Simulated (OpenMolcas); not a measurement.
# Multiconfigurational calculation for Mn⁴⁺

Mn⁴⁺, among 2 point charges of −2 e at 1.88 Å, linear (D∞h), whose field is part of the energies. Computed at this level: state-averaged CASSCF, active space 3 electrons in the shell 3d, basis ANO-RCC-VDZP, DKH2 scalar Hamiltonian, spin-orbit coupling by RASSI with atomic mean-field integrals (OpenMolcas).

**The input**
```
&GATEWAY
Coord
1

Mn 0.0 0.0 0.0
Basis=ANO-RCC-VDZP
Group=XYZ
NoMove
AngMom=0.0 0.0 0.0
AMFI
XField
1 Angstrom 0
0.000000 0.000000 1.880000 -2.000000
&SEWARD
&RASSCF
FileOrb=start.orb
Symmetry=1
Spin=4
nActEl=3 0 0
Inactive=3 6
Ras2=5 0
CIRoot=10 10 1
SDav=10
CIMx=300
Iter=120 100
PrWF=0.3
OrbListing=Nothing
MaxOrb=0
>>> COPY $Project.JobIph JOB001
&RASSCF
FileOrb=start.orb
Symmetry=1
Spin=2
nActEl=3 0 0
Inactive=3 6
Ras2=5 0
CIRoot=40 40 1
SDav=40
CIMx=300
Iter=120 100
PrWF=0.3
OrbListing=Nothing
MaxOrb=0
>>> COPY $Project.JobIph JOB002
&RASSI
NrOfJobIphs=2 10 40
1 2 3 4 5 6 7 8 9 10
1 2 3 4 5 6 7 8 9 10 11 12 13 14 15 16 17 18 19 20 21 22 23 24 25 26 27
28 29 30 31 32 33 34 35 36 37 38 39 40
IphNames
JOB001
JOB002
EJob
SpinOrbit
DIPRint=1.0
SOCoupling=1000.0
Subsets=2
Property=9
'ANGMOM' 1 'ANGMOM' 2 'ANGMOM' 3 'MLTPL  1' 1 'MLTPL  1' 2 'MLTPL  1' 3
'AMFI' 1 'AMFI' 2 'AMFI' 3
SOProperty=3
'ANGMOM' 1 'ANGMOM' 2 'ANGMOM' 3
```

The file start.orb holds starting orbitals from an earlier step. A driver script formed the levels outside the program, from RASSI's spin-orbit matrix and the active-space energies, averaged over the components of each term or state.

Hardware: 1 thread of Arm Neoverse V2, 24 GiB of memory available, shared host.

Run as:
```bash
OMP_NUM_THREADS=1 MOLCAS_MEM=1689 MOLCAS_PROJECT=a pymolcas a.inp > a.log  # once for each step of the input, in one work folder
```

**Output (extracts)**
```
--- SEWARD ---
Basis set label: MN.ANO-RCC...5S4P2D1F.

      Electronic valence basis set:
      ------------------
      Associated Effective Charge  25.000000 au
      Associated Actual Charge     25.000000 au
      Nuclear Model: Point charge

      Shell  nPrim  nBasis  Cartesian Spherical Contaminant
         s      21       5        X
         p      15       4        X
         d      10       2                 X
         f       6       1                 X
                  Relativistic Douglas-Kroll-Hess integrals:
                    - DKH order of Hamiltonian: 2
                    - DKH order of Properties : 0
                  Atomic mean-field integrals
--- RASSCF ---
Wave function specifications:
      -----------------------------

      Number of closed shell electrons          18
      Number of electrons in active shells       3
      Max number of holes in RAS1 space          0
      Max nr of electrons in RAS3 space          0
      Number of inactive orbitals                9
      Number of active orbitals                  5
      Number of secondary orbitals              20
      Spin quantum number                      1.5
      State symmetry                             1
Orbital specifications:
      -----------------------

      Symmetry species                           1   2
                                                ag  au
      Frozen orbitals                            0   0
      Inactive orbitals                          3   6
      Active orbitals                            5   0
      RAS1 orbitals                              0   0
      RAS2 orbitals                              5   0
      RAS3 orbitals                              0   0
      Secondary orbitals                         7  13
      Deleted orbitals                           0   0
      Number of basis functions                 15  19
      Number of CSFs                            10
      Number of root(s) required                10
      Iter CI   SX   CI       RASSCF       Energy    max ROT     max BLB   max BLB  Level Ln srch  Step   QN
          iter iter root      energy       change     param      element    value   shift minimum  type update
 Nr of preliminary CI iterations:   1
      Total energies have been shifted. Add                -1000.00 au
        1   1    7    0  -157.61909274    0.00E+00  -2.43E-01*   6  12 2 -6.32E-01*  0.00   0.00    SX    NO
        2   1    7    0  -158.01862811   -4.00E-01*  4.31E-02    4  10 2  2.11E-01*  0.00   0.00    SX    NO
        3   1    6    0  -158.03151577   -1.29E-02* -2.74E-02    6  12 2 -4.63E-02*  0.00   0.00    SX    NO
        4   1    6    0  -158.03345130   -1.94E-03*  1.56E-02    4  10 2  2.37E-02*  0.00   0.00    SX    NO
        5   1    6    0  -158.03383876   -3.87E-04*  6.39E-03    6  12 2 -1.07E-02*  0.00   0.67    QN   YES
        6   1    5    0  -158.03396350   -1.25E-04* -4.39E-04    6  12 2 -3.85E-04*  0.00   1.02    QN   YES
        7   1    5    0  -158.03396371   -2.14E-07*  2.07E-04    6   9 1 -1.41E-04*  0.00   0.71    QN   YES
        8   1    4    0  -158.03396376   -4.89E-08*  5.86E-06    4  10 2  5.69E-06   0.00   0.99    QN   YES
        9   1    2    0  -158.03396376   -5.25E-11   2.74E-07    6  12 2 -6.43E-07   0.00   0.95    QN   YES
      Convergence after  9 iterations
       10   1    2    0  -158.03396376   -1.14E-12   2.74E-07    6  12 2 -6.74E-08   0.00   0.95    QN   YES
      Natural orbitals and occupation numbers for root  1
      sym 1:   1.000000   0.845354   0.154646   0.154646   0.845354
      Natural orbitals and occupation numbers for root  2
      sym 1:   1.000000   0.154646   0.154646   0.845354   0.845354
      Natural orbitals and occupation numbers for root  3
      sym 1:   0.933559   0.066441   1.000000   0.066441   0.933559
::    RASSCF root number  1 Total energy:  -1158.07673992
::    RASSCF root number  2 Total energy:  -1158.07673992
::    RASSCF root number  3 Total energy:  -1158.07392790
::    RASSCF root number  4 Total energy:  -1158.06561945
::    RASSCF root number  5 Total energy:  -1158.06561945
::    RASSCF root number  6 Total energy:  -1158.04625640
::    RASSCF root number  7 Total energy:  -1158.04625640
::    RASSCF root number  8 Total energy:  -1157.98009334
::    RASSCF root number  9 Total energy:  -1157.98009334
::    RASSCF root number 10 Total energy:  -1157.92829153
--- RASSCF ---
Wave function specifications:
      -----------------------------

      Number of closed shell electrons          18
      Number of electrons in active shells       3
      Max number of holes in RAS1 space          0
      Max nr of electrons in RAS3 space          0
      Number of inactive orbitals                9
      Number of active orbitals                  5
      Number of secondary orbitals              20
      Spin quantum number                      0.5
      State symmetry                             1
Orbital specifications:
      -----------------------

      Symmetry species                           1   2
                                                ag  au
      Frozen orbitals                            0   0
      Inactive orbitals                          3   6
      Active orbitals                            5   0
      RAS1 orbitals                              0   0
      RAS2 orbitals                              5   0
      RAS3 orbitals                              0   0
      Secondary orbitals                         7  13
      Deleted orbitals                           0   0
      Number of basis functions                 15  19
      Number of CSFs                            40
      Number of root(s) required                40
      Iter CI   SX   CI       RASSCF       Energy    max ROT     max BLB   max BLB  Level Ln srch  Step   QN
          iter iter root      energy       change     param      element    value   shift minimum  type update
 Nr of preliminary CI iterations:   1
      Total energies have been shifted. Add                -1000.00 au
        1   1    7    0  -157.90097386    0.00E+00  -1.53E-02    4  11 1 -1.21E-02*  0.00   0.00    SX    NO
        2   1    6    0  -157.90163084   -6.57E-04*  5.04E-03    6  12 2 -1.18E-02*  0.00   0.00    SX    NO
        3   1    6    0  -157.90170949   -7.87E-05* -2.44E-03    6  12 2  4.62E-03*  0.00   0.00    SX    NO
        4   1    5    0  -157.90172540   -1.59E-05* -1.10E-03    6  12 2 -2.15E-03*  0.00   0.00    SX    NO
        5   1    5    0  -157.90172877   -3.37E-06* -3.43E-04    6  12 2  9.77E-04*  0.00   0.68    QN   YES
        6   1    4    0  -157.90172967   -9.05E-07*  8.56E-06    6   9 1 -4.05E-06   0.00   1.00    QN   YES
        7   1    4    0  -157.90172967   -7.94E-11  -2.46E-06    6   9 1  1.63E-06   0.00   0.72    QN   YES
      Convergence after  7 iterations
        8   1    4    0  -157.90172967   -1.41E-11  -2.46E-06    6  12 2  9.46E-09   0.00   0.72    QN   YES
      Natural orbitals and occupation numbers for root  1
      sym 1:   0.847640   0.695281   0.304719   0.304719   0.847640
      Natural orbitals and occupation numbers for root  2
      sym 1:   0.847640   0.695281   0.304719   0.304719   0.847640
      Natural orbitals and occupation numbers for root  3
      sym 1:   0.827043   0.345915   0.500000   0.500000   0.827043
::    RASSCF root number  1 Total energy:  -1157.98394039
::    RASSCF root number  2 Total energy:  -1157.98394039
::    RASSCF root number  3 Total energy:  -1157.98121456
::    RASSCF root number  4 Total energy:  -1157.98121456
::    RASSCF root number  5 Total energy:  -1157.97939404
::    RASSCF root number  6 Total energy:  -1157.97939404
::    RASSCF root number  7 Total energy:  -1157.97641122
::    RASSCF root number  8 Total energy:  -1157.97641122
::    RASSCF root number  9 Total energy:  -1157.97133933
::    RASSCF root number 10 Total energy:  -1157.97133933
::    RASSCF root number 11 Total energy:  -1157.96587480
::    RASSCF root number 12 Total energy:  -1157.95935174
::    RASSCF root number 13 Total energy:  -1157.95935174
::    RASSCF root number 14 Total energy:  -1157.95394355
::    RASSCF root number 15 Total energy:  -1157.95017581
::    RASSCF root number 16 Total energy:  -1157.95017581
::    RASSCF root number 17 Total energy:  -1157.94159772
::    RASSCF root number 18 Total energy:  -1157.93576112
::    RASSCF root number 19 Total energy:  -1157.93576112
::    RASSCF root number 20 Total energy:  -1157.93052394
::    RASSCF root number 21 Total energy:  -1157.93052394
::    RASSCF root number 22 Total energy:  -1157.92444638
::    RASSCF root number 23 Total energy:  -1157.92258136
::    RASSCF root number 24 Total energy:  -1157.92258136
::    RASSCF root number 25 Total energy:  -1157.91380489
::    RASSCF root number 26 Total energy:  -1157.91380489
::    RASSCF root number 27 Total energy:  -1157.91218354
::    RASSCF root number 28 Total energy:  -1157.91218354
::    RASSCF root number 29 Total energy:  -1157.85597375
::    RASSCF root number 30 Total energy:  -1157.85597375
--- RASSI ---
SPIN-FREE ENERGIES:
  (Shifted by EMIN (a.u.) =      -1158.0767399196)

 SF State       Relative EMIN(au)   Rel lowest level(eV)    D:o, cm**(-1)      L_eff

     1             0.0000000000        0.0000000000              0.0000         2.9
     2             0.0000000000        0.0000000000              0.0000         2.9
     3             0.0028120214        0.0765190010            617.1674         2.9
     4             0.0111204736        0.3026035028           2440.6618         3.0
     5             0.0111204736        0.3026035028           2440.6618         3.0
     6             0.0304835223        0.8294988986           6690.3598         3.0
     7             0.0304835223        0.8294988986           6690.3598         3.0
    11             0.0927995336        2.5252039524          20367.1434         4.1
    12             0.0927995336        2.5252039524          20367.1434         4.1
    13             0.0955253560        2.5993773595          20965.3923         4.1
    14             0.0955253560        2.5993773595          20965.3923         4.1
     9             0.0966465781        2.6298873648          21211.4721         1.3
     8             0.0966465781        2.6298873648          21211.4721         1.3
    15             0.0973458752        2.6489162104          21364.9501         5.0
    16             0.0973458752        2.6489162104          21364.9501         5.0
    17             0.1003286996        2.7300829969          22019.6044         4.1
    18             0.1003286996        2.7300829969          22019.6044         4.1
    19             0.1054005858        2.8680960513          23132.7547         3.6
    20             0.1054005858        2.8680960513          23132.7547         3.6
    21             0.1108651204        3.0167936127          24332.0814         3.9
    22             0.1173881793        3.1942950877          25763.7274         2.6
    23             0.1173881793        3.1942950877          25763.7274         2.6
    24             0.1227963705        3.3414594671          26950.6881         1.1
    25             0.1265641069        3.4439847983          27777.6107         4.9
    26             0.1265641069        3.4439847983          27777.6107         4.9
    27             0.1351422038        3.6774067049          29660.2854         2.2
    28             0.1409787963        3.8362284798          30941.2694         3.4
    29             0.1409787963        3.8362284798          30941.2694         3.4
    30             0.1462159843        3.9787396253          32090.6993         4.8
    31             0.1462159843        3.9787396253          32090.6993         4.8
    10             0.1484483881        4.0394864257          32580.6553         1.1
    32             0.1522935439        4.1441184450          33424.5694         4.8
    33             0.1541585551        4.1948679863          33833.8921         4.2
    34             0.1541585551        4.1948679863          33833.8921         4.2
    35             0.1629350305        4.4336880487          35760.1058         2.5
    36             0.1629350305        4.4336880487          35760.1058         2.5
    37             0.1645563801        4.4778072182          36115.9509         4.0
    38             0.1645563801        4.4778072182          36115.9509         4.0
    39             0.2207661684        6.0073534793          48452.5734         3.1
    40             0.2207661684        6.0073534793          48452.5734         3.1
Eigenvalues of complex Hamiltonian:
   -----------------------------------
  (Shifted by EMIN (a.u.) =      -1158.0767399196)

 SO State       Relative EMIN(au)   Rel lowest level(eV)    D:o, cm**(-1)     J-value

     1            -0.0024720034        0.0000000000              0.0000         1.8
     2            -0.0024720034        0.0000000000              0.0000         1.8
     3            -0.0010490392        0.0387208278            312.3045         2.3
     4            -0.0010490392        0.0387208278            312.3045         2.3
     5            -0.0008651909        0.0437235950            352.6546         2.9
     6            -0.0008651909        0.0437235950            352.6546         2.9
     7             0.0006543096        0.0850713097            686.1464         2.7
     8             0.0006543096        0.0850713097            686.1464         2.7
     9             0.0036486323        0.1665509826           1343.3243         3.6
    10             0.0036486323        0.1665509826           1343.3243         3.6
    11             0.0042835772        0.1838287126           1482.6786         4.1
    12             0.0042835772        0.1838287126           1482.6786         4.1
    13             0.0094605425        0.3247011145           2618.8911         3.0
    14             0.0094605425        0.3247011145           2618.8911         3.0
    15             0.0106713443        0.3576487101           2884.6314         3.2
    16             0.0106713443        0.3576487101           2884.6314         3.2
    17             0.0117908120        0.3881109775           3130.3261         3.0
    18             0.0117908120        0.3881109775           3130.3261         3.0
    19             0.0128500386        0.4169340024           3362.7995         2.5
    20             0.0128500386        0.4169340024           3362.7995         2.5
    21             0.0276170788        0.8187656365           6603.7902         1.8
    22             0.0276170788        0.8187656365           6603.7902         1.8
    23             0.0296110082        0.8730232211           7041.4071         2.3
    24             0.0296110082        0.8730232211           7041.4071         2.3
    25             0.0314764791        0.9237852690           7450.8307         2.2
    26             0.0314764791        0.9237852690           7450.8307         2.2
    27             0.0332300614        0.9715026750           7835.6975         1.7
    28             0.0332300614        0.9715026750           7835.6975         1.7
    29             0.0914647451        2.5561491451          20616.7332         1.7
    30             0.0914647451        2.5561491451          20616.7332         1.7
    31             0.0915780324        2.5592318517          20641.5969         1.7
    32             0.0915780324        2.5592318517          20641.5969         1.7
    33             0.0950810556        2.6545539668          21410.4217         2.8
    34             0.0950810556        2.6545539668          21410.4217         2.8
    35             0.0953121532        2.6608424530          21461.1417         1.4
    36             0.0953121532        2.6608424530          21461.1417         1.4
    37             0.0958592085        2.6757285875          21581.2065         3.2
    38             0.0958592085        2.6757285875          21581.2065         3.2
    39             0.0960029908        2.6796411022          21612.7630         1.8
    40             0.0960029908        2.6796411022          21612.7630         1.8
    41             0.0967197059        2.6991439150          21770.0638         1.9
Weights of the five most important spin-orbit-free states for each spin-orbit state.

 SO State  Total energy (au)           Spin-free states, spin, and weights
 -------------------------------------------------------------------------------------------------------
    1        -0.002472       2 1.5  0.3790    1 1.5  0.3790    3 1.5  0.2330    5 1.5  0.0041    4 1.5  0.0041
    2        -0.002472       2 1.5  0.3790    1 1.5  0.3790    3 1.5  0.2330    5 1.5  0.0041    4 1.5  0.0041
    3        -0.001049       2 1.5  0.3916    1 1.5  0.3916    3 1.5  0.1921    5 1.5  0.0119    4 1.5  0.0119
    4        -0.001049       1 1.5  0.3916    2 1.5  0.3916    3 1.5  0.1921    5 1.5  0.0119    4 1.5  0.0119
    5        -0.000865       1 1.5  0.4911    2 1.5  0.4911    5 1.5  0.0073    4 1.5  0.0073    3 1.5  0.0026
    6        -0.000865       2 1.5  0.4911    1 1.5  0.4911    4 1.5  0.0073    5 1.5  0.0073    3 1.5  0.0026
    7         0.000654       1 1.5  0.4882    2 1.5  0.4882    5 1.5  0.0115    4 1.5  0.0115   18 0.5  0.0002
    8         0.000654       2 1.5  0.4882    1 1.5  0.4882    5 1.5  0.0115    4 1.5  0.0115   17 0.5  0.0002
    9         0.003649       3 1.5  0.8056    1 1.5  0.0895    2 1.5  0.0895    4 1.5  0.0074    5 1.5  0.0074
   10         0.003649       3 1.5  0.8056    1 1.5  0.0895    2 1.5  0.0895    4 1.5  0.0074    5 1.5  0.0074
   11         0.004284       3 1.5  0.7601    2 1.5  0.1119    1 1.5  0.1119    5 1.5  0.0077    4 1.5  0.0077
   12         0.004284       3 1.5  0.7601    2 1.5  0.1119    1 1.5  0.1119    5 1.5  0.0077    4 1.5  0.0077
```

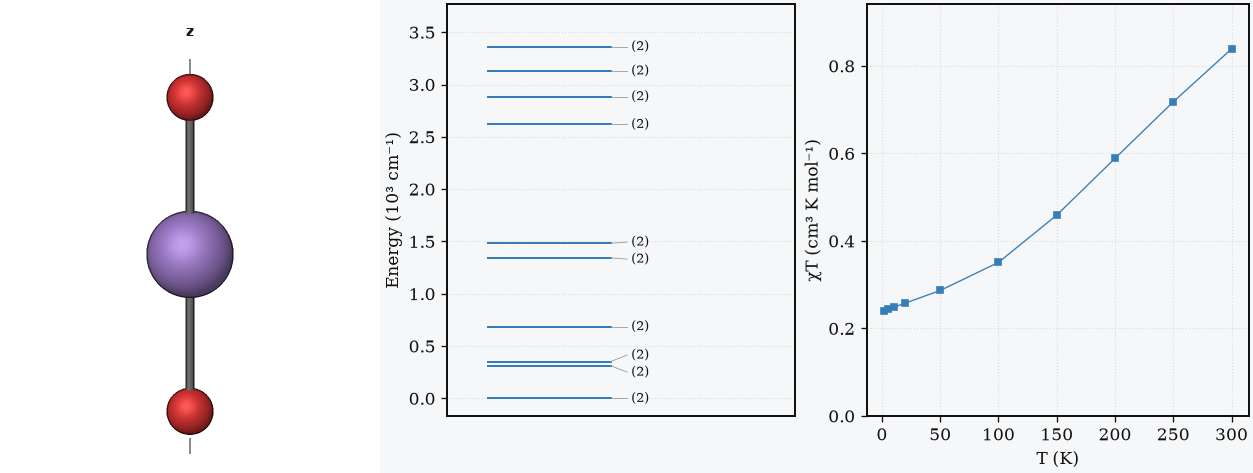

Mn⁴⁺ (3d³) among 2 point charges of −2 e at 1.88 Å, arranged as: linear (D∞h), with its levels and susceptibility. Labels give the representation in O, Td, D4 or D3 as the site allows (double group for half-integer spin) where it could be assigned and, in brackets, the degeneracy; spin-free states, where drawn, share the zero of the spin-orbit levels. Powder susceptibility by Van Vleck's formula. The ground level is a Kramers doublet, 100 % from states of spin multiplicity 4. Its principal g values are 1.30, 1.30 and 2.07. The next level lies at 312 cm⁻¹. χT is 0.241 cm³ K mol⁻¹ at 2 K and 0.839 at 300 K, an effective moment of 2.59 μB.

**Results in brief**

- outcome: converged
- energy of the lowest spin-free term: −1158.07674 hartree
- energy of the lowest spin-orbit level: −1158.07921 hartree
- largest spread among components of a term: 0.0 cm⁻¹
- wall time: 8.9 s

**Notes**

Without dynamic correlation the splittings between terms come out too large, often by 20 to 50 %. Caveats: point charges lack covalency, field too small at true ligand charges.
